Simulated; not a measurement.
**Pt3Rh: single point, by script**

Aim: a single point, for Pt3Rh, run from a script.

Computed with an electronic-structure code through its Python package. Level of theory: DFT r2SCAN, plane waves, PAW.

### Step 1. Starting point

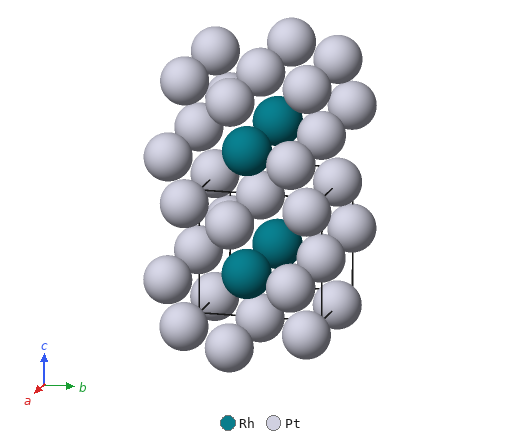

The starting structure, viewed slightly off an axis; rhodium blue, platinum light grey. 2×1×2 cells are drawn. Atoms on cell faces are repeated.

Input file pt3rh.vasp:

```text
Pt3Rh
1.0
   3.89457000   -0.10205000   -0.02274000
  -0.10205000    3.85968000   -0.04057000
  -0.02274000   -0.04057000    3.90559000
Rh Pt
1 3
Direct
   0.50789000    0.51399000    0.47607000
   0.47768000    0.99557000    0.00446000
   0.00168000    0.49742000    0.99361000
   0.99821000    0.99313000    0.51295000
```

### Step 2. Script

pt3rh.py

```python
'''SCF run for Pt3Rh with displaced atoms.'''

from pathlib import Path

import dft as az
from ase.io import read
import numpy as np

atoms = read('pt3rh.vasp', format='vasp')
system = az.Crystal.from_ase(atoms)

# functional, basis and sampling
base = (
    system.calculation()
    .functional('r2scan')
    .basis(630)  # a bare number is in eV
    .accuracy('high')  # preset for grids and thresholds
    .kpoints(spacing=0.78)
    .occupations(az.OccupationsMethod.METHFESSEL_PAXTON, width=0.3)  # the run then minimises F = E - TS
    .scf(tolerance=1e-08)
    .compute(band_table=True, potential_components=True)
)
planned = base.session().plan(threads=1)
facts = planned.describe()
print('plan:', facts['n_bands'], 'bands,', len(facts['kpoints_frac']), 'k-points, plane waves', facts['n_pw_range'], 'grid', facts['fft_dense'])
res = planned.execute()
rep = res.report

for key in ('converged', 'n_iterations', 'n_electrons', 'n_kpoints', 'n_pw', 'n_symmetry_ops', 'free_energy_ev', 'fermi_energy_ev'):
    print(f'{key:18s} {rep[key]}')

table = np.array(rep['eigenvalues_ev']) - rep['fermi_energy_ev']
filling = np.array(rep['occupations'])
weights = np.tile(rep['kweights'], len(table) // len(rep['kweights']))
print('band   lowest  highest (eV from E_F)  electrons')
for band in range(table.shape[1]):
    if table[:, band].max() > -12:
        print(f'{band + 1:4d} {table[:, band].min():8.3f} {table[:, band].max():8.3f} {weights @ filling[:, band]:18.4f}')
print('electrons counted from the table:', round(float(weights @ filling.sum(axis=1)), 5))

folder = Path(res.write_results('parts'))
text = (folder / 'v_comp_z.tsv').read_text().splitlines()
rows = np.array([line.split() for line in text if not line.startswith('#')], dtype=float)
print(text[0])
print(np.array2string(rows[:: max(len(rows) // 12, 1)], precision=3, suppress_small=True))

used = rep['setup']
print('cutoffs (eV):', used['ecut_ev'], used['ecutrho_ev'], ' FFT grid:', used['fft_dense'])
print('cell volume {:.3f} A^3, {} symmetry operations'.format(used['cell_volume_ang3'], used['n_sym_ops']))

fermi = rep['fermi_energy_ev']
print('levels less the Fermi level (eV) at the first k-points')
for k, levels in list(zip(rep['kpoints_frac'], rep['eigenvalues_ev']))[:6]:
    print('k = ({:.3f}, {:.3f}, {:.3f})'.format(*k))
    print('   ', ' '.join(f'{e - fermi:.3f}' for e in levels))
```

### Step 3. The input behind the calls

The package turns the script's settings into the engine's input:

```yaml
crystal:
  lattice:
    - [3.89457, -0.10205, -0.02274]
    - [-0.10205, 3.85968, -0.04057]
    - [-0.02274, -0.04057, 3.90559]
  atoms:
    - { symbol: Rh, position: [0.50789, 0.51399, 0.47607] }
    - { symbol: Pt, position: [0.47768, 0.99557, 0.004460000000000001] }
    - { symbol: Pt, position: [0.0016800000000000016, 0.49742000000000003, 0.99361] }
    - { symbol: Pt, position: [0.99821, 0.99313, 0.51295] }
accuracy: high
basis:
  ecutwfc: 630.0
kpoints:
  mp_grid:
    kspacing: 0.78
hamiltonian:
  xc: r2scan
scf:
  convergence:
    dr2_threshold: 1.0e-08
  occupations:
    method: methfessel_paxton
    width: 0.3
output:
  write_potential_components: true
  eigenvalues: true
```

### Step 4. Launch

The run is started by

```bash
$ python pt3rh.py
```

Output, cut to the lines that bear on the results:

```text
plan: 43 bands, 14 k-points, plane waves [2081, 2126] grid [36, 36, 36]
converged          True
n_iterations       10
n_electrons        71.0
n_kpoints          14
n_pw               2081
n_symmetry_ops     1
free_energy_ev     -44025.82905662278
fermi_energy_ev    22.989376424446522
band   lowest  highest (eV from E_F)  electrons
  17  -10.048   -7.313             2.0000
  18   -7.320   -5.760             2.0000
  19   -7.034   -5.671             2.0000
  20   -7.011   -5.532             2.0000
  21   -6.777   -4.522             2.0000
  22   -6.756   -4.421             2.0000
  23   -6.703   -4.316             2.0000
  24   -4.690   -3.743             2.0000
  25   -4.551   -3.207             2.0000
  26   -4.018   -3.069             2.0000
  27   -3.690   -1.564             2.0000
  28   -3.467   -1.473             2.0000
  29   -3.141   -0.058             1.9749
  30   -2.877    0.112             1.9413
  31   -2.735    0.200             1.9298
  32   -2.172    0.479             1.9242
  33   -1.251    0.583             1.9279
  34   -0.937    0.707             1.9463
  35   -0.637    0.864             1.5189
  36   -0.224    0.955             1.1770
  37   -0.143    1.002             0.6596
  38    0.930    2.896            -0.0000
  39    2.267    6.668            -0.0000
  40    2.633    6.847            -0.0000
  41    6.789    9.607            -0.0000
  42    7.283   11.239            -0.0000
[...]
k = (0.000, 0.000, 0.333)
    -100.699 -100.667 -100.633 -80.425 -54.534 -54.441 -54.387 -54.273 -54.264 -54.218 -54.203 -54.131 -54.106 -47.561 -47.533 -47.516 -8.633 -6.683 -6.405 -6.174 -6.003 -5.801 -5.715 -4.604 -3.376 -3.069 -2.827 -2.479 -2.411 -1.949 -1.531 -1.084 -0.806 -0.626 -0.496 -0.089 0.646 0.967 [...]
k = (0.000, 0.333, 0.000)
    -100.702 -100.658 -100.640 -80.425 -54.506 -54.456 -54.399 -54.275 -54.233 -54.212 -54.187 -54.152 -54.139 -47.568 -47.529 -47.515 -8.586 -6.609 -6.370 -6.193 -6.012 -5.777 -5.670 -4.536 -3.207 -3.138 -2.867 -2.750 -2.383 -1.703 -1.424 -1.221 -0.747 -0.626 -0.516 -0.136 0.509 0.930 [...]
k = (0.000, 0.333, 0.333)
    -100.696 -100.663 -100.640 -80.425 -54.513 -54.404 -54.377 -54.339 -54.249 -54.232 -54.174 -54.157 -54.122 -47.569 -47.531 -47.518 -7.408 -5.894 -5.709 -5.577 -5.448 -5.243 -4.840 -4.688 -4.551 -3.896 -3.651 -3.227 -2.757 -2.527 -1.958 -1.371 -0.996 -0.937 -0.617 -0.166 -0.075 2.132 [...]
k = (0.000, 0.333, -0.333)
    -100.697 -100.662 -100.640 -80.425 -54.532 -54.426 -54.372 -54.310 -54.253 -54.228 -54.182 -54.155 -54.109 -47.568 -47.533 -47.516 -7.530 -5.997 -5.671 -5.596 -5.557 -5.306 -4.870 -4.613 -4.479 -3.825 -3.590 -3.353 -2.616 -2.415 -1.832 -1.483 -1.030 -0.911 -0.615 -0.224 -0.126 2.571 [...]
k = (0.333, 0.000, 0.000)
    -100.701 -100.661 -100.637 -80.425 -54.496 -54.470 -54.399 -54.260 -54.244 -54.229 -54.193 -54.141 -54.126 -47.567 -47.529 -47.515 -8.620 -6.639 -6.380 -6.215 -5.982 -5.784 -5.724 -4.556 -3.273 -3.116 -2.710 -2.667 -2.490 -1.824 -1.497 -1.088 -0.842 -0.613 -0.576 -0.111 0.592 0.988 [...]
```

Run time: 17 s. Hardware: 1 thread of Arm Neoverse V1, shared host; peak memory 0.57 GiB.

Lines on the test bed's own set-up are left out of the output.

### Step 5. The run's own record

The report of the run holds:

| item | value |
| --- | --- |
| SCF cycles in all | 10 |
| k-points solved | 14 |
| plane waves | 2081 |
| bands | 43 |
| valence electrons | 71 |
| free energy (eV) | -44025.82906 |
| Fermi level (eV) | 22.989 |

### Step 6. Results

| quantity | value |
| --- | --- |
| free energy | -44025.8291 eV (-11006.4573 eV/atom) |
| gap on the mesh | none |

In words: The mesh shows no gap. What to keep in mind:
- For a metal this mesh is coarse.
- Only differences from the Fermi energy are physical; the zero of the scale is a convention.
- The cell is a database structure, distorted on purpose.
- Gaps and levels are Kohn-Sham values on a finite set of k-points, without spin-orbit coupling. The atoms and cell were moved off the listed structure at random before the run. Whether this is the phase that is stable at ambient conditions was not tested.
